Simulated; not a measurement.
## Run report: Si$_{2}$H$_{7}$ClO, nudged elastic band

Si$_{2}$H$_{7}$ClO, computed with RKS PBE0-D4/def2-SVP.

Figures and captions count atoms from 1; the log counts them from 0 in places.

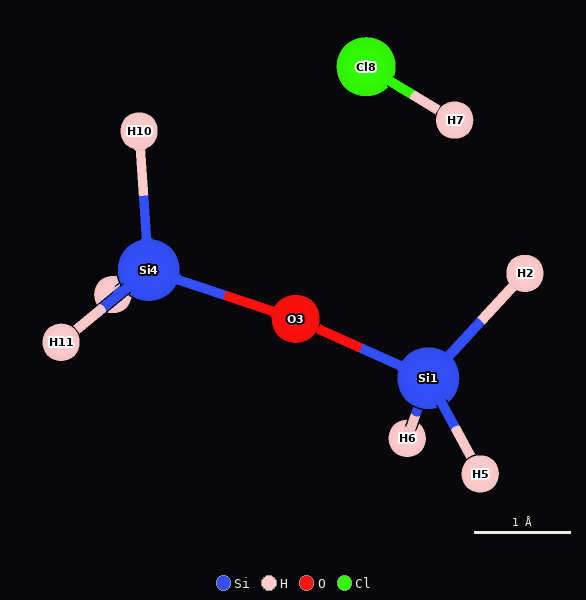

The structure as given in the input (ball-and-stick view, seen at a tilt; atoms are numbered from 1 in the order of the input).

## Input file
```yaml
crystal:
  periodic: [false, false, false]
  atoms:
    - {symbol: Si, position_ang: [-1.046943, 0.891723, -0.801064]}
    - {symbol: H, position_ang: [-0.026658, 1.936684, -1.112110]}
    - {symbol: O, position_ang: [-0.308944, -0.546687, -0.619569]}
    - {symbol: Si, position_ang: [0.261409, -1.702389, 0.392867]}
    - {symbol: H, position_ang: [-1.996651, 0.816634, -1.936798]}
    - {symbol: H, position_ang: [-1.760128, 1.286854, 0.440699]}
    - {symbol: H, position_ang: [1.522441, 1.954321, 0.246163]}
    - {symbol: Cl, position_ang: [2.074182, 1.534328, 1.326047]}
    - {symbol: H, position_ang: [-0.081212, -1.367863, 1.798973]}
    - {symbol: H, position_ang: [1.732080, -1.808589, 0.239553]}
    - {symbol: H, position_ang: [-0.369679, -2.994916, 0.025139]}
basis:
  gaussian: {orbitals: def2-SVP}
hamiltonian: {xc: pbe0, dispersion: d4}
neb:
  images: 5
  climbing: true
  max_iterations: 40
  initial_path: idpp
  final_atoms:
    - {symbol: Si, position_ang: [-1.254932, 0.994735, 0.543133]}
    - {symbol: H, position_ang: [1.265731, 0.844187, -2.107652]}
    - {symbol: O, position_ang: [-0.728400, -0.528080, 0.410826]}
    - {symbol: Si, position_ang: [0.499327, -1.599449, 0.216576]}
    - {symbol: H, position_ang: [-1.626037, 1.528696, -0.784434]}
    - {symbol: H, position_ang: [-2.384127, 1.033851, 1.494280]}
    - {symbol: H, position_ang: [1.430807, 1.304416, -1.542936]}
    - {symbol: Cl, position_ang: [0.231113, 2.197723, 1.292800]}
    - {symbol: H, position_ang: [0.180288, -2.809839, 1.011172]}
    - {symbol: H, position_ang: [1.775486, -1.005219, 0.684698]}
    - {symbol: H, position_ang: [0.610643, -1.960920, -1.218563]}
```

Hardware: 4 threads of AMD EPYC, 180 GiB of memory available, shared host.

Launch command:
```bash
dft run in.yaml --threads 4 --pin off --events-out ev --progress --plain --max-ram 9574MiB
```

## What the program printed
```
Functional definition: PBE0
  name "PBE0"
  cite "Adamo & Barone, J. Chem. Phys. 110, 6158 (1999) doi:10.1063/1.478522"
  cite "Perdew, Burke & Ernzerhof, Phys. Rev. Lett. 77, 3865 (1996) doi:10.1103/PhysRevLett.77.3865"
  parent pbe
  parameter a = 0.25
  parameter kappa = 0.804
  parameter beta = 0.06672455060314922
  exchange = (1 - a)*pbe_x(kappa = kappa, mu = beta*pi^2/3) + a*exact_x
  correlation = pbe_c(beta = beta)
1041 factors; integrals over basis functions are off by at most 4.8e-4 eV
mean field evaluation 1: about -30413.5022 eV, gradient 4.4e1 eV
mean field evaluation 2: about -30406.7965 eV, gradient 7.4e1 eV
mean field evaluation 4: about -30416.9098 eV, gradient 1.3e0 eV
mean field evaluation 8: about -30416.9122 eV, gradient 7.3e-3 eV
mean field -30416.91219452 eV, -1117.8009058249 hartree, gradient 5.0e-5 eV, S^2 0.000000; 0 other end points of the search recorded, 0 dependent functions left out
the calculation of the forces begins
reference -30416.91222446 eV, -1117.8009069253 hartree; 30, 30 occupied and 73, 73 virtual orbitals, 1041 factors
1045 factors; integrals over basis functions are off by at most 5.8e-4 eV
mean field evaluation 16: about -30417.6232 eV, gradient 4.6e0 eV
mean field -30417.67257238 eV, -1117.8288491958 hartree, gradient 9.9e-6 eV, S^2 0.000000; 0 other end points of the search recorded, 0 dependent functions left out
[... from here on the field's lines of each further geometry are left out, up to the last ...]
WARN: NEB end point (image 0): max|allowed force component| = 5.307e-1 eV/Å (the criterion of neb.relax_end_points is 1.000e-2). That is over neb.f_tol: it is no minimum, so the barrier can be far off. Relax it first
WARN: NEB end point (image 6): max|allowed force component| = 6.169e-1 eV/Å (the criterion of neb.relax_end_points is 1.000e-2). That is over neb.f_tol: it is no minimum, so the barrier can be far off. Relax it first
NEB iter   1: max|band force component| = 3.895e0 eV/Å  barrier→ = 4.6041 eV  barrier← = 5.3776 eV  Δτ_max = 0.2000 Å  (174 SCF iters)
NEB iter   2: max|band force component| = 3.273e0 eV/Å  barrier→ = 3.0031 eV  barrier← = 3.7766 eV  Δτ_max = 0.2000 Å  (141 SCF iters)
NEB iter   3: max|band force component| = 5.010e0 eV/Å  barrier→ = 1.9421 eV  barrier← = 2.7156 eV  Δτ_max = 0.1004 Å  (133 SCF iters)
NEB iter   4: max|band force component| = 1.807e0 eV/Å  barrier→ = 1.2902 eV  barrier← = 2.0638 eV  Δτ_max = 0.2000 Å  (131 SCF iters)
NEB iter   5: max|band force component| = 3.587e0 eV/Å  barrier→ = 1.0762 eV  barrier← = 1.8497 eV  Δτ_max = 0.1006 Å  (125 SCF iters)
NEB iter   6: max|band force component| = 7.657e-1 eV/Å  barrier→ = 0.7877 eV  barrier← = 1.5612 eV  Δτ_max = 0.1211 Å  (122 SCF iters)
NEB iter   7: max|band force component| = 6.573e-1 eV/Å  barrier→ = 0.7834 eV  barrier← = 1.5570 eV  Δτ_max = 0.1911 Å  (115 SCF iters)
NEB iter   8: max|band force component| = 9.513e-1 eV/Å  barrier→ = 0.6288 eV  barrier← = 1.4024 eV  CI = image 2  Δτ_max = 0.2000 Å  (116 SCF iters)
NEB iter   9: max|band force component| = 9.532e-1 eV/Å  barrier→ = 0.8657 eV  barrier← = 1.6393 eV  CI = image 2  Δτ_max = 0.2000 Å  (119 SCF iters)
NEB iter  10: max|band force component| = 1.298e0 eV/Å  barrier→ = 1.1279 eV  barrier← = 1.9014 eV  CI = image 2  Δτ_max = 0.1007 Å  (124 SCF iters)
NEB iter  11: max|band force component| = 1.367e0 eV/Å  barrier→ = 1.1729 eV  barrier← = 1.9464 eV  CI = image 2  Δτ_max = 0.1995 Å  (115 SCF iters)
NEB iter  12: max|band force component| = 1.270e0 eV/Å  barrier→ = 1.2664 eV  barrier← = 2.0399 eV  CI = image 2  Δτ_max = 0.1992 Å  (119 SCF iters)
NEB iter  13: max|band force component| = 1.193e0 eV/Å  barrier→ = 1.2876 eV  barrier← = 2.0611 eV  CI = image 2  Δτ_max = 0.1987 Å  (117 SCF iters)
NEB iter  14: max|band force component| = 1.019e0 eV/Å  barrier→ = 1.3182 eV  barrier← = 2.0917 eV  CI = image 2  Δτ_max = 0.1968 Å  (116 SCF iters)
NEB iter  15: max|band force component| = 5.850e-1 eV/Å  barrier→ = 1.3824 eV  barrier← = 2.1560 eV  CI = image 2  Δτ_max = 0.2000 Å  (125 SCF iters)
NEB iter  16: max|band force component| = 4.855e-1 eV/Å  barrier→ = 1.3738 eV  barrier← = 2.1473 eV  CI = image 2  Δτ_max = 0.1990 Å  (121 SCF iters)
NEB iter  17: max|band force component| = 5.611e-1 eV/Å  barrier→ = 1.3548 eV  barrier← = 2.1283 eV  CI = image 2  Δτ_max = 0.0753 Å  (124 SCF iters)
NEB iter  18: max|band force component| = 3.975e-1 eV/Å  barrier→ = 1.3399 eV  barrier← = 2.1135 eV  CI = image 2  Δτ_max = 0.0829 Å  (113 SCF iters)
NEB iter  19: max|band force component| = 3.129e-1 eV/Å  barrier→ = 1.3342 eV  barrier← = 2.1077 eV  CI = image 2  Δτ_max = 0.0696 Å  (115 SCF iters)
NEB iter  20: max|band force component| = 2.337e-1 eV/Å  barrier→ = 1.3291 eV  barrier← = 2.1026 eV  CI = image 2  Δτ_max = 0.0732 Å  (113 SCF iters)
NEB iter  21: max|band force component| = 1.354e-1 eV/Å  barrier→ = 1.3249 eV  barrier← = 2.0984 eV  CI = image 2  Δτ_max = 0.1004 Å  (114 SCF iters)
NEB iter  22: max|band force component| = 3.090e-1 eV/Å  barrier→ = 1.3223 eV  barrier← = 2.0958 eV  CI = image 2  Δτ_max = 0.0502 Å  (114 SCF iters)
NEB iter  23: max|band force component| = 5.606e-2 eV/Å  barrier→ = 1.3206 eV  barrier← = 2.0941 eV  CI = image 2  Δτ_max = 0.0985 Å  (110 SCF iters)
NEB iter  24: max|band force component| = 3.855e-1 eV/Å  barrier→ = 1.3198 eV  barrier← = 2.0933 eV  CI = image 2  Δτ_max = 0.0505 Å  (113 SCF iters)
NEB iter  25: max|band force component| = 1.027e-1 eV/Å  barrier→ = 1.3194 eV  barrier← = 2.0929 eV  CI = image 2  Δτ_max = 0.0996 Å  (115 SCF iters)
NEB iter  26: max|band force component| = 1.278e-1 eV/Å  barrier→ = 1.3194 eV  barrier← = 2.0929 eV  CI = image 2  Δτ_max = 0.0500 Å  (114 SCF iters)
NEB iter  27: max|band force component| = 1.196e-1 eV/Å  barrier→ = 1.3191 eV  barrier← = 2.0926 eV  CI = image 2  Δτ_max = 0.0499 Å  (116 SCF iters)
NEB iter  28: max|band force component| = 5.806e-2 eV/Å  barrier→ = 1.3189 eV  barrier← = 2.0925 eV  CI = image 2  Δτ_max = 0.0351 Å  (113 SCF iters)
the calculation of the forces begins
reference -30417.70065660 eV, -1117.8298812719 hartree; 30, 30 occupied and 73, 73 virtual orbitals, 1045 factors
these checks for a lower state are left out or cut short: stability, starts, cluster_reference, orbital_swaps, neighbouring_geometries, increment
1044 factors; integrals over basis functions are off by at most 5.3e-4 eV
mean field -30417.69921780 eV, -1117.8298283972 hartree, gradient 2.7e-6 eV, S^2 0.000000; 0 other end points of the search recorded, 0 dependent functions left out
the calculation of the forces begins
reference -30417.69924749 eV, -1117.8298294883 hartree; 30, 30 occupied and 73, 73 virtual orbitals, 1044 factors
NEB iter  29: max|band force component| = 3.940e-2 eV/Å  barrier→ = 1.3189 eV  barrier← = 2.0924 eV  CI = image 2  CI's point: of a kind that is not told: the force calls were inconclusive, a negative curvature could not be distinguished from the path's own, the only one lies far off the path, or fixed occupations may fill a level only in part  Δτ_max = 0.0000 Å  (916 SCF iters)
```

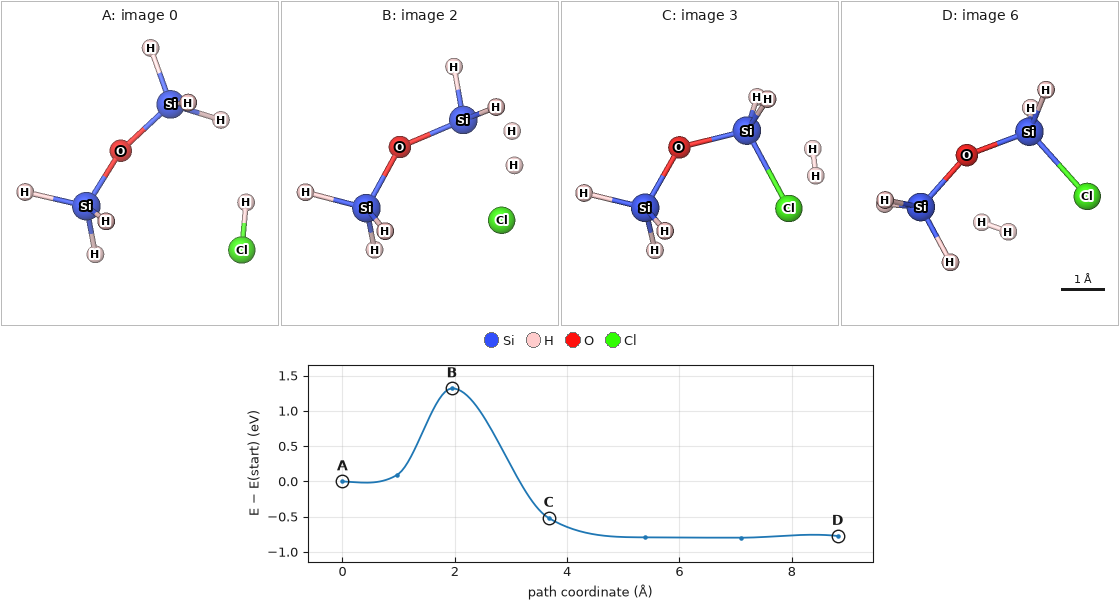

Images of the last band (counted from 0; ball-and-stick, seen at a tilt) above the energy along the path; the line is a cubic interpolation that uses the forces. The highest image is number 2, 1.319 eV above the start and 2.092 eV above the end (the climbing image); the end lies 0.774 eV below the start. The path is 8.82 Å long. The band converged in 29 iterations. The end points carry forces over 0.1 eV/Å, so they aren't fully relaxed minima and the barriers are approximate.

```
WARN: NEB end point (image 6): the path dips 0.024141 eV below it before the top, so the barrier from the dip is that much higher. The path crosses a lower well, or the end point is a saddle point, which neb.relax_end_points tests for
Total energy: -30415.79798085 eV, -1117.7599592279 hartree
Atom 0 at    -0.797451     0.953952    -0.425810 Å, force    -0.004030    -0.003594     0.002692 eV/Å
Atom 1 at     0.273216     2.098140    -1.181113 Å, force     0.002512    -0.000232    -0.003024 eV/Å
Atom 2 at    -0.544805    -0.655660    -0.385091 Å, force     0.009840     0.002437    -0.000690 eV/Å
Atom 3 at     0.350566    -1.811297     0.458916 Å, force    -0.009991    -0.000016     0.003476 eV/Å
Atom 4 at    -1.518273     1.119558    -1.722397 Å, force    -0.006460     0.000512    -0.003311 eV/Å
Atom 5 at    -1.525417     1.689248     0.630294 Å, force    -0.002161     0.000961     0.000413 eV/Å
Atom 6 at     0.776710     1.916384    -0.455987 Å, force     0.003223    -0.002611     0.005223 eV/Å
Atom 7 at     1.255807     1.212198     1.063366 Å, force     0.000820     0.001910    -0.000037 eV/Å
Atom 8 at     0.233290    -1.619458     1.929336 Å, force     0.001166     0.000112    -0.003261 eV/Å
Atom 9 at     1.767533    -1.791357     0.010517 Å, force     0.005325    -0.000386    -0.002375 eV/Å
Atom 10 at    -0.271279    -3.111608     0.077869 Å, force    -0.000245     0.000907     0.000894 eV/Å
Dipole moment:    -0.262500     0.096996    -0.311076 e Å
```

## The last band as extended XYZ (Å, eV, eV/Å)
```
11
Properties=species:S:1:pos:R:3:forces:R:3 image=0 energy=-30417.11683
Si   -1.0469    0.8917   -0.8011   -0.2555   0.5307  -0.1263
H    -0.0267    1.9367   -1.1121    0.0726   0.1213  -0.0235
O    -0.3089   -0.5467   -0.6196    0.0710  -0.1254  -0.3124
Si    0.2614   -1.7024    0.3929    0.2559  -0.4204   0.3255
H    -1.9967    0.8166   -1.9368   -0.1017   0.0258  -0.1014
H    -1.7601    1.2869    0.4407   -0.0774   0.0549   0.1219
H     1.5224    1.9543    0.2462   -0.0612   0.0623  -0.1769
Cl    2.0742    1.5343    1.3260    0.0323  -0.0935   0.1511
H    -0.0812   -1.3679    1.7990   -0.0329   0.0209   0.1509
H     1.7321   -1.8086    0.2396    0.1423  -0.0368   0.0036
H    -0.3697   -2.9949    0.0251   -0.0453  -0.1396  -0.0125
11
Properties=species:S:1:pos:R:3:forces:R:3 image=1 energy=-30417.02262
Si   -0.9741    0.9753   -0.6985   -0.0894   0.0378  -0.1598
H     0.1483    1.8794   -1.1718   -0.0684  -0.1432   0.0147
O    -0.4776   -0.5667   -0.4244    0.0368   0.0441  -0.0054
Si    0.3396   -1.7475    0.4193   -0.0324   0.0413  -0.0155
H    -1.9051    0.9823   -1.8474   -0.2492  -0.0735  -0.0678
H    -1.5721    1.6067    0.5136   -0.0126  -0.0444  -0.0639
H     1.1404    1.8192    0.0340    0.2201  -0.0605   0.2982
Cl    1.5837    1.4210    1.2014    0.2072   0.1162   0.0522
H     0.2029   -1.5583    1.8936   -0.0105   0.0341  -0.0351
H     1.7788   -1.7511    0.0338    0.0093   0.0143  -0.0008
H    -0.2649   -3.0601    0.0465   -0.0109   0.0337  -0.0169
11
Properties=species:S:1:pos:R:3:forces:R:3 image=2 energy=-30415.79795
Si   -0.7975    0.9540   -0.4258   -0.0040  -0.0036   0.0027
H     0.2732    2.0981   -1.1811    0.0025  -0.0002  -0.0030
O    -0.5448   -0.6557   -0.3851    0.0098   0.0024  -0.0007
Si    0.3506   -1.8113    0.4589   -0.0100   0.0000   0.0035
H    -1.5183    1.1196   -1.7224   -0.0065   0.0005  -0.0033
H    -1.5254    1.6892    0.6303   -0.0022   0.0010   0.0004
H     0.7767    1.9164   -0.4560    0.0032  -0.0026   0.0052
Cl    1.2558    1.2122    1.0634    0.0008   0.0019   0.0000
H     0.2333   -1.6195    1.9293    0.0012   0.0001  -0.0033
H     1.7675   -1.7914    0.0105    0.0053  -0.0004  -0.0024
H    -0.2713   -3.1116    0.0779   -0.0002   0.0009   0.0009
11
Properties=species:S:1:pos:R:3:forces:R:3 image=3 energy=-30417.63427
Si   -0.8526    0.8259   -0.0463    0.0089  -0.0215   0.1398
H     0.7800    2.4016   -1.8939    0.1595   0.1448  -0.2234
O    -0.7962   -0.8143   -0.1151   -0.0735  -0.0842   0.0850
Si    0.2088   -1.9466    0.6040   -0.0237  -0.0473   0.0064
H    -1.0405    1.3196   -1.4331    0.1648   0.0841   0.1142
H    -1.8994    1.3933    0.8302   -0.1812  -0.1413   0.1090
H     1.2081    2.3005   -1.2742    0.1418   0.1629  -0.2393
Cl    0.9330    1.3665    0.9080   -0.1675   0.0495  -0.0219
H     0.2731   -1.6946    2.0718    0.0086  -0.0656   0.0262
H     1.5819   -1.8784    0.0243   -0.0377  -0.0061  -0.0107
H    -0.3962   -3.2734    0.3243    0.0001  -0.0753   0.0147
11
Properties=species:S:1:pos:R:3:forces:R:3 image=4 energy=-30417.90984
Si   -1.0755    0.9961    0.2059    0.0026   0.0082  -0.0012
H     1.6330    1.6642   -2.5846    0.0038  -0.0041  -0.0023
O    -0.8382   -0.6273    0.2004   -0.0099  -0.0069   0.0029
Si    0.1717   -1.8632    0.6824    0.0071   0.0068   0.0011
H    -1.3068    1.4772   -1.1784   -0.0016   0.0003   0.0033
H    -2.1956    1.3498    1.1146    0.0041  -0.0023  -0.0014
H     1.6001    1.7840   -1.8334    0.0003   0.0010   0.0000
Cl    0.6309    1.9256    0.9301   -0.0048  -0.0006   0.0013
H     0.4876   -1.7323    2.1349   -0.0006  -0.0020  -0.0014
H     1.4364   -1.8290   -0.1072   -0.0010   0.0013  -0.0006
H    -0.5436   -3.1450    0.4352    0.0000  -0.0016  -0.0016
11
Properties=species:S:1:pos:R:3:forces:R:3 image=5 energy=-30417.91450
Si   -1.0078    1.2404    0.2487   -0.0020   0.0001  -0.0009
H     1.2919    0.4583   -2.4861    0.0001   0.0017  -0.0005
O    -0.7799   -0.3828    0.1697    0.0048   0.0030   0.0090
Si    0.2009   -1.6439    0.6462   -0.0012  -0.0021  -0.0028
H    -1.4350    1.7479   -1.0778   -0.0001   0.0004  -0.0013
H    -1.9866    1.5755    1.3150   -0.0005  -0.0008  -0.0013
H     1.4915    0.9164   -1.9119    0.0013   0.0004   0.0008
Cl    0.7820    2.1577    0.7484   -0.0010  -0.0003  -0.0019
H     0.1744   -1.7769    2.1328   -0.0001   0.0007  -0.0003
H     1.6015   -1.4077    0.1933   -0.0005  -0.0016  -0.0011
H    -0.3331   -2.8849    0.0215   -0.0008  -0.0016   0.0002
11
Properties=species:S:1:pos:R:3:forces:R:3 image=6 energy=-30417.89036
Si   -0.9305    1.3701    0.3409   -0.2979   0.6169  -0.1434
H     0.9101   -0.1593   -2.4297   -0.2457  -0.3959  -0.2364
O    -0.7010   -0.1961    0.6696   -0.2597  -0.1547   0.1547
Si    0.2648   -1.5227    0.6825    0.3017  -0.5238   0.0156
H    -1.4824    1.5353   -1.0205   -0.0738   0.0258  -0.1304
H    -1.8099    1.9558    1.3729   -0.0975   0.0653   0.0857
H     1.2645    0.4037   -2.0899    0.2432   0.4074   0.2562
Cl    0.8575    2.3785    0.4027    0.2892   0.1231  -0.0011
H    -0.0721   -2.3222    1.8847   -0.0076  -0.0983   0.1088
H     1.6910   -1.1165    0.7249    0.1524   0.0334   0.0053
H     0.0080   -2.3266   -0.5383   -0.0044  -0.0993  -0.1152
```

## Key numbers

```json
{"quantity": "outcome", "value": "converged"}
{"quantity": "highest image above the start", "value": "1.319 eV"}
{"quantity": "highest image above the end", "value": "2.092 eV"}
{"quantity": "dipole moment (one image of the band)", "value": "2.01 D"}
{"quantity": "wall time", "value": "6.9 min (CPU time 23 min)"}
{"quantity": "peak memory", "value": "0.56 GiB"}
```
